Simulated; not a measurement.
# Be2H (doublet): the correlation ladder at distance Be1–Be2 = 2.148 Å, cc-pVDZ, part 2 of 2

Gaussian basis; cc-pVDZ, core rule «outside noble gas», up to 2 orbitals frozen. The steps go on from the part before.

### 9 CASSCF and MRCISD+Q, 3 electrons in 3 orbitals

The input, in.yaml:

```yaml
crystal:
  periodic: [false, false, false]
  atoms:
    - {symbol: Be, position_ang: [0.000000, 0.000000, 0.266601]}
    - {symbol: Be, position_ang: [0.000000, 0.000000, -1.881688]}
    - {symbol: H, position_ang: [0.000000, 0.000000, 1.615087]}
basis:
  gaussian: {orbitals: cc-pVDZ}
magnetization: {spin_polarized: false, initial_magnetization: 1}
correlation: {method: fic_mrcisd_q, electrons: outside_noble_gas, active_space: {window: {electrons: 3, orbitals: 3}}}
```

The run is started by

```sh
dft run in.yaml --threads 1 --pin off --events-out ev --progress --plain --max-ram 2393MiB
```

The log of the run:

```text
Functional definition: HF
  name "HF"
  cite "Fock, Z. Phys. 61, 126 (1930) doi:10.1007/BF01340294"
  parent pbe
  exchange = exact_x
  correlation = 0
304 factors; integrals over basis functions are off by at most 1.0e-3 eV
mean field evaluation 1: about -808.5235 eV, gradient 7.7e0 eV
mean field evaluation 2: about -808.5708 eV, gradient 7.9e0 eV
mean field evaluation 4: about -809.8999 eV, gradient 1.1e0 eV
mean field evaluation 8: about -809.9423 eV, gradient 2.9e-4 eV
mean field evaluation 16: about -809.9409 eV, gradient 2.8e-1 eV
mean field -809.94233305 eV, -29.7648317408 hartree, gradient 2.2e-6 eV, S^2 0.750000; 2 other end points of the search recorded, 0 dependent functions left out
reference -809.94233305 eV, -29.7648317408 hartree; 5, 4 occupied and 28, 29 virtual orbitals, 304 factors
state -810.28462682 eV, -29.7774108051 hartree
contracted CI cycle   1: correlation 0.00000000 eV, 0.0000000000 hartree, residual 8.02e0 eV
contracted CI cycle   2: correlation -1.68619580 eV, -0.0619665525 hartree, residual 1.68e0 eV
contracted CI cycle   3: correlation -1.77298581 eV, -0.0651560268 hartree, residual 5.54e-1 eV
contracted CI cycle   4: correlation -1.78304890 eV, -0.0655258385 hartree, residual 2.21e-1 eV
contracted CI cycle   5: correlation -1.78456863 eV, -0.0655816874 hartree, residual 1.04e-1 eV
contracted CI cycle   6: correlation -1.78488295 eV, -0.0655932387 hartree, residual 4.36e-2 eV
contracted CI cycle   7: correlation -1.78494016 eV, -0.0655953412 hartree, residual 1.96e-2 eV
contracted CI cycle   8: correlation -1.78495036 eV, -0.0655957158 hartree, residual 7.52e-3 eV
contracted CI cycle   9: correlation -1.78495206 eV, -0.0655957782 hartree, residual 3.13e-3 eV
contracted CI cycle  10: correlation -1.78495235 eV, -0.0655957890 hartree, residual 1.33e-3 eV
contracted CI cycle  11: correlation -1.78495240 eV, -0.0655957907 hartree, residual 5.69e-4 eV
state -810.28462682 eV, -29.7774108051 hartree; corrected -812.20363642 eV, -29.8479331069 hartree
state -810.27166312 eV, -29.7769343978 hartree
contracted CI cycle   1: correlation 0.00000000 eV, 0.0000000000 hartree, residual 8.61e0 eV
contracted CI cycle   2: correlation -1.66551767 eV, -0.0612066455 hartree, residual 1.83e0 eV
contracted CI cycle   3: correlation -1.75785863 eV, -0.0646001130 hartree, residual 6.20e-1 eV
contracted CI cycle   4: correlation -1.77113014 eV, -0.0650878320 hartree, residual 2.63e-1 eV
contracted CI cycle   5: correlation -1.77305415 eV, -0.0651585381 hartree, residual 9.38e-2 eV
contracted CI cycle   6: correlation -1.77332743 eV, -0.0651685811 hartree, residual 3.68e-2 eV
contracted CI cycle   7: correlation -1.77336874 eV, -0.0651700992 hartree, residual 1.44e-2 eV
contracted CI cycle   8: correlation -1.77337597 eV, -0.0651703650 hartree, residual 6.25e-3 eV
contracted CI cycle   9: correlation -1.77337708 eV, -0.0651704058 hartree, residual 2.46e-3 eV
contracted CI cycle  10: correlation -1.77337726 eV, -0.0651704122 hartree, residual 8.67e-4 eV
state -810.27166312 eV, -29.7769343978 hartree; corrected -812.15550194 eV, -29.8461641974 hartree
state -810.28462682 eV, -29.7774108051 hartree; corrected -812.20363642 eV, -29.8479331069 hartree
2 active orbitals were swapped for others, from the solution at -810.27162777 eV, -29.7769330988 hartree to that at -810.28462561 eV, -29.7774107606 hartree; typed "places" are swapped only where nearly empty or full, and so, without "given_window_search", are "orbital_numbers", "shells" and a window whose orbitals a file names under [Active]
Total energy: -812.20363642 eV, -29.8479331069 hartree
```

Wall time 0.72 s (1 thread of AMD EPYC 7B13, shared host).

From the report: 9 determinants; active occupations 1.98, 1.00, 0.02.

### 10 CASSCF and NEVPT2, 3 electrons in 3 orbitals

in.yaml, as its differences from that of step 9:

```diff
@@ -9,2 +9,2 @@
 magnetization: {spin_polarized: false, initial_magnetization: 1}
-correlation: {method: fic_mrcisd_q, electrons: outside_noble_gas, active_space: {window: {electrons: 3, orbitals: 3}}}
+correlation: {method: sc_nevpt2, electrons: outside_noble_gas, active_space: {window: {electrons: 3, orbitals: 3}}}
```

Launched as before.

The log of the run:

```text
Functional definition: HF
  name "HF"
  cite "Fock, Z. Phys. 61, 126 (1930) doi:10.1007/BF01340294"
  parent pbe
  exchange = exact_x
  correlation = 0
304 factors; integrals over basis functions are off by at most 1.0e-3 eV
mean field evaluation 1: about -808.5235 eV, gradient 7.7e0 eV
mean field evaluation 2: about -808.5708 eV, gradient 7.9e0 eV
mean field evaluation 4: about -809.8999 eV, gradient 1.1e0 eV
mean field evaluation 8: about -809.9423 eV, gradient 2.9e-4 eV
mean field evaluation 16: about -809.9409 eV, gradient 2.8e-1 eV
mean field -809.94233305 eV, -29.7648317408 hartree, gradient 2.2e-6 eV, S^2 0.750000; 2 other end points of the search recorded, 0 dependent functions left out
reference -809.94233305 eV, -29.7648317408 hartree; 5, 4 occupied and 28, 29 virtual orbitals, 304 factors
state -810.28462682 eV, -29.7774108051 hartree
state -810.28462682 eV, -29.7774108051 hartree; corrected -811.45799635 eV, -29.8205313398 hartree
state -810.27166312 eV, -29.7769343978 hartree
state -810.27166312 eV, -29.7769343978 hartree; corrected -811.47479814 eV, -29.8211487942 hartree
state -810.27166312 eV, -29.7769343978 hartree; corrected -811.47479814 eV, -29.8211487942 hartree
WARN: the results are in doubt because another end's mean lies 0.013 eV lower, and its corrected mean 0.017 eV higher
Total energy: -811.47479814 eV, -29.8211487942 hartree
In doubt: another end's mean lies 0.013 eV lower, and its corrected mean 0.017 eV higher
```

Wall time 0.42 s (1 thread of AMD EPYC 7B13, shared host).

From the report: 4 determinants; active occupations 1.95, 1.00, 0.05. Mind the lines of doubt at the end of the log.

### 11 CASSCF and MRCISD+Q, 5 electrons in 9 orbitals

in.yaml, as its differences from that of step 10:

```diff
@@ -9,2 +9,2 @@
 magnetization: {spin_polarized: false, initial_magnetization: 1}
-correlation: {method: sc_nevpt2, electrons: outside_noble_gas, active_space: {window: {electrons: 3, orbitals: 3}}}
+correlation: {method: fic_mrcisd_q, electrons: outside_noble_gas, active_space: {window: {electrons: 5, orbitals: 9}, shells: [{species: Be, l: s, shell: 2}, {species: Be, l: p, shell: 2}, {species: H, l: s, shell: 1}]}}
```

Same command.

The log of the run:

```text
Functional definition: HF
  name "HF"
  cite "Fock, Z. Phys. 61, 126 (1930) doi:10.1007/BF01340294"
  parent pbe
  exchange = exact_x
  correlation = 0
568 factors; integrals over basis functions are off by at most 2.3e-7 eV
mean field evaluation 1: about -808.5271 eV, gradient 7.7e0 eV
mean field evaluation 2: about -808.5729 eV, gradient 7.9e0 eV
mean field evaluation 4: about -809.8986 eV, gradient 1.1e0 eV
mean field evaluation 8: about -809.9424 eV, gradient 2.6e-4 eV
mean field evaluation 16: about -809.9411 eV, gradient 2.7e-1 eV
mean field -809.94239365 eV, -29.7648339679 hartree, gradient 3.0e-6 eV, S^2 0.750000; 2 other end points of the search recorded, 0 dependent functions left out
reference -809.94239365 eV, -29.7648339679 hartree; 5, 4 occupied and 28, 29 virtual orbitals, 568 factors
state -811.30897300 eV, -29.8150548327 hartree
contracted CI cycle   1: correlation 0.00000000 eV, 0.0000000000 hartree, residual 6.32e0 eV
contracted CI cycle   2: correlation -0.78943912 eV, -0.0290113525 hartree, residual 1.47e0 eV
contracted CI cycle   3: correlation -0.83626712 eV, -0.0307322496 hartree, residual 4.17e-1 eV
contracted CI cycle   4: correlation -0.83955358 eV, -0.0308530250 hartree, residual 1.01e-1 eV
contracted CI cycle   5: correlation -0.83974985 eV, -0.0308602378 hartree, residual 2.89e-2 eV
contracted CI cycle   6: correlation -0.83976430 eV, -0.0308607687 hartree, residual 7.48e-3 eV
contracted CI cycle   7: correlation -0.83976538 eV, -0.0308608084 hartree, residual 2.19e-3 eV
contracted CI cycle   8: correlation -0.83976548 eV, -0.0308608122 hartree, residual 7.05e-4 eV
state -811.30897300 eV, -29.8150548327 hartree; corrected -812.16814064 eV, -29.8466286610 hartree
Total energy: -812.16814064 eV, -29.8466286610 hartree
Checks for a lower state left out: starts, orbital_swaps
```

Wall time 3 s (1 thread of AMD EPYC 7B13, shared host); peak memory 0.35 GiB.

From the report: 760 determinants; active occupations 1.98, 1.90, 0.98, 0.04, 0.04, 0.02, 0.01, 0.01, 0.01.

### 12 CASSCF and NEVPT2, 5 electrons in 9 orbitals

The input, in.yaml:

```yaml
crystal:
  periodic: [false, false, false]
  atoms:
    - {symbol: Be, position_ang: [0.000000, 0.000000, 0.266601]}
    - {symbol: Be, position_ang: [0.000000, 0.000000, -1.881688]}
    - {symbol: H, position_ang: [0.000000, 0.000000, 1.615087]}
basis:
  gaussian: {orbitals: cc-pVDZ}
magnetization: {spin_polarized: false, initial_magnetization: 1}
correlation: {method: sc_nevpt2, electrons: outside_noble_gas, active_space: {window: {electrons: 5, orbitals: 9}, shells: [{species: Be, l: s, shell: 2}, {species: Be, l: p, shell: 2}, {species: H, l: s, shell: 1}]}}
```

Launched as before.

The log of the run:

```text
Functional definition: HF
  name "HF"
  cite "Fock, Z. Phys. 61, 126 (1930) doi:10.1007/BF01340294"
  parent pbe
  exchange = exact_x
  correlation = 0
568 factors; integrals over basis functions are off by at most 2.3e-7 eV
mean field evaluation 1: about -808.5271 eV, gradient 7.7e0 eV
mean field evaluation 2: about -808.5729 eV, gradient 7.9e0 eV
mean field evaluation 4: about -809.8986 eV, gradient 1.1e0 eV
mean field evaluation 8: about -809.9424 eV, gradient 2.6e-4 eV
mean field evaluation 16: about -809.9411 eV, gradient 2.7e-1 eV
mean field -809.94239365 eV, -29.7648339679 hartree, gradient 3.0e-6 eV, S^2 0.750000; 2 other end points of the search recorded, 0 dependent functions left out
reference -809.94239365 eV, -29.7648339679 hartree; 5, 4 occupied and 28, 29 virtual orbitals, 568 factors
state -811.30897300 eV, -29.8150548327 hartree
state -811.30897300 eV, -29.8150548327 hartree; corrected -811.83404803 eV, -29.8343509841 hartree
Total energy: -811.83404803 eV, -29.8343509841 hartree
Checks for a lower state left out: starts, orbital_swaps
```

It took 1.7 s on 1 thread of AMD EPYC 7B13, shared host.

From the report: 760 determinants; active occupations 1.98, 1.90, 0.98, 0.04, 0.04, 0.02, 0.01, 0.01, 0.01.

### 13 Full CI

The input, in.yaml:

```yaml
crystal:
  periodic: [false, false, false]
  atoms:
    - {symbol: Be, position_ang: [0.000000, 0.000000, 0.266601]}
    - {symbol: Be, position_ang: [0.000000, 0.000000, -1.881688]}
    - {symbol: H, position_ang: [0.000000, 0.000000, 1.615087]}
basis:
  gaussian: {orbitals: cc-pVDZ}
magnetization: {spin_polarized: false, initial_magnetization: 1}
correlation: {method: fci, electrons: outside_noble_gas}
```

Launched as before.

The log of the run:

```text
Functional definition: HF
  name "HF"
  cite "Fock, Z. Phys. 61, 126 (1930) doi:10.1007/BF01340294"
  parent pbe
  exchange = exact_x
  correlation = 0
568 factors; integrals over basis functions are off by at most 2.3e-7 eV
mean field evaluation 1: about -808.5271 eV, gradient 7.7e0 eV
mean field evaluation 2: about -808.5729 eV, gradient 7.9e0 eV
mean field evaluation 4: about -809.8986 eV, gradient 1.1e0 eV
mean field evaluation 8: about -809.9424 eV, gradient 2.6e-4 eV
mean field evaluation 16: about -809.9411 eV, gradient 2.7e-1 eV
mean field -809.94239365 eV, -29.7648339679 hartree, gradient 3.0e-6 eV, S^2 0.750000; 2 other end points of the search recorded, 0 dependent functions left out
mean field evaluation 32: about -808.9872 eV, gradient 4.1e0 eV
2 core orbitals not correlated: weight in the atoms' cores, before any rotation towards them, 1.000 or more for the frozen orbitals, at most 0.000 for the correlated occupied ones
reference -809.94239365 eV, -29.7648339679 hartree; 3, 2 occupied and 28, 29 virtual orbitals, 568 factors
state -812.17591869 eV, -29.8469144991 hartree
Total energy: -812.17591869 eV, -29.8469144991 hartree
```

Run time: 3.7 s. Hardware: 1 thread of AMD EPYC 7B13, shared host.

From the report: 528,487 determinants, symmetry A1.

### 14 Natural occupations

Natural occupations of the FCI state about the gap (report; correlated orbitals 1 to 10): 1.953, 1.893, 0.981, 0.040, 0.040, 0.020, 0.013, 0.013, 0.013, 0.008. The count of effectively unpaired electrons, Σ n²(2 − n)², is 1.07; a single determinant of this spin has 1.

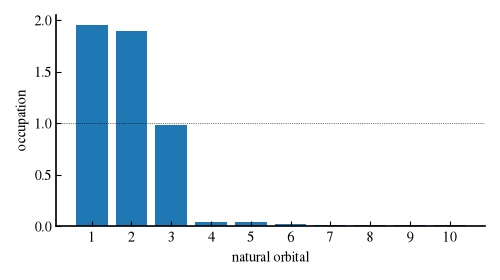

Natural occupations of the FCI state.

### 15 All levels against the top one

The yardstick is full CI for this spin, exact in this basis with these frozen cores. Rows without a time are mean-field rows or come out of runs for another level: lower rungs of the coupled-cluster runs, CASSCF and MRCISD of the multireference runs, or the Hartree-Fock search.

Differences are taken before rounding.

```
          method  energy from the lowest ROHF (kJ/mol)  from FCI (kJ/mol)    time
             ROHF                                  0.0             +215.5        
             UHF                                 -2.5             +213.0        
            RMP2                               -148.5              +67.0        
            UMP2                               -149.4              +66.1        
            CISD                               -202.8              +12.7  0.45 s
           RCCSD                               -209.9               +5.6        
           UCCSD                               -210.2               +5.3        
        RCCSD(T)                               -213.7               +1.8  0.54 s
        UCCSD(T)                               -213.8               +1.7  0.54 s
         BCCD(T)                               -213.8               +1.7  0.69 s
          RCCSDT                               -215.3               +0.2        
          UCCSDT                               -215.4               +0.2        
       RCCSDT(Q)                               -215.4               +0.1   2.5 s
       UCCSDT(Q)                               -215.5                0.0   2.3 s
     CASSCF pair                                -33.0             +182.5        
     MRCISD pair                               -205.2              +10.3        
   MRCISD+Q pair                               -218.2               -2.7  0.72 s
  CASSCF valence                               -131.9              +83.6        
  NEVPT2 valence                               -182.5              +33.0   1.7 s
  MRCISD valence                               -212.9               +2.6        
MRCISD+Q valence                               -214.8               +0.8     3 s
             FCI                               -215.5                  0   3.7 s
```

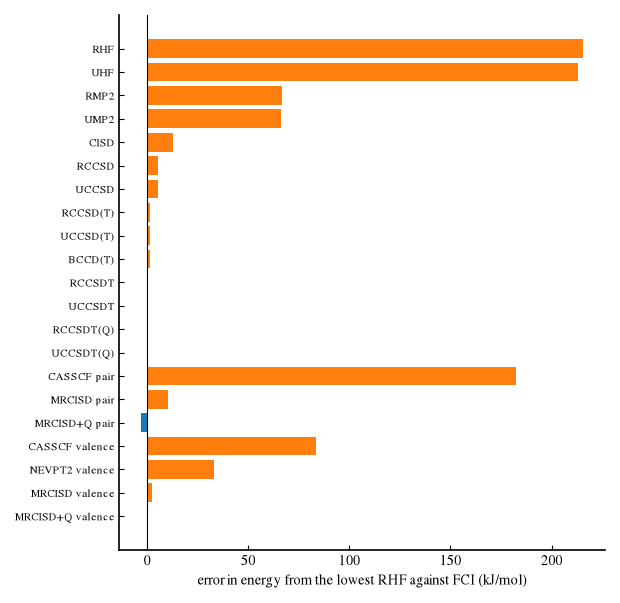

How far each level lands from FCI.

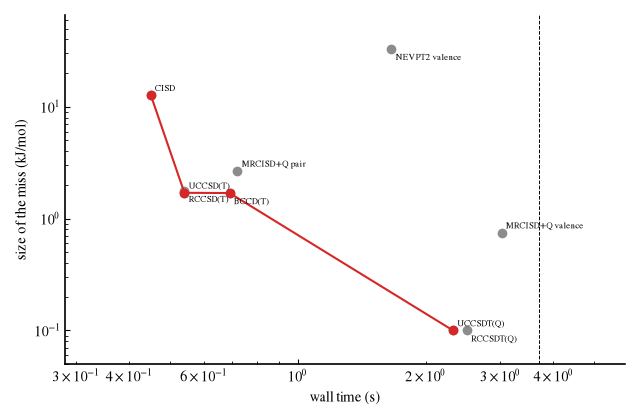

Accuracy for the time spent; red marks the levels that beat every quicker one drawn (of those quicker than the yardstick), and the dashed line is the time of FCI. Misses under 0.1 kJ/mol are drawn at that value. Times are from a shared host. Runs this short are mostly start-up, so their order is noise.

Not comparable, so not listed: CASSCF and NEVPT2, 3 electrons in 3 orbitals (they don't share determinant, frozen orbitals or solution with the rows shown, or repeat one).

### 16 Summary of results

The summary covers parts 1 to 2.

```
                         quantity                                                                                                               value
          FCI from the ROHF energy                                                                                                          -2.2336 eV
                    RMP2 from FCI                                                                                                        +67.0 kJ/mol
                    UMP2 from FCI                                                                                                        +66.1 kJ/mol
                   RCCSD from FCI                                                                                                         +5.6 kJ/mol
                RCCSD(T) from FCI                                                                                                         +1.8 kJ/mol
                UCCSD(T) from FCI                                                                                                         +1.7 kJ/mol
               RCCSDT(Q) from FCI                                                                                                         +0.1 kJ/mol
               UCCSDT(Q) from FCI                                                                                                          0.0 kJ/mol
           MRCISD+Q pair from FCI                                                                                                         -2.7 kJ/mol
          NEVPT2 valence from FCI                                                                                                        +33.0 kJ/mol
        MRCISD+Q valence from FCI                                                                                                         +0.8 kJ/mol
levels within 1 kcal/mol (43 meV)  RCCSD(T), UCCSD(T), BCCD(T), RCCSDT, UCCSDT, RCCSDT(Q), UCCSDT(Q), MRCISD+Q pair, MRCISD valence, MRCISD+Q valence
                    T1 diagnostic                                                                                                               0.027
   effectively unpaired electrons                                                                                                                1.07
```

In words: RCCSD(T) misses by +1.8 kJ/mol, 0.8 % of the correlation energy. MRCISD+Q pair falls below full CI: the +Q correction isn't variational, and the cores differ from full CI's. One determinant dominates. Of the multireference levels listed MRCISD+Q valence comes nearest in total energy (+0.8 kJ/mol), which doesn't show that its space is the better one. These misses are within one basis, not against nature; the frozen cores of restricted and unrestricted runs differ, which can shift their rows.

Levels on UHF freeze UHF's core orbitals, full CI those of ROHF, so the U rows can settle a little off it for that reason alone.

With open shells the CI space here admits some higher excitations, so it is larger than plain CISD.
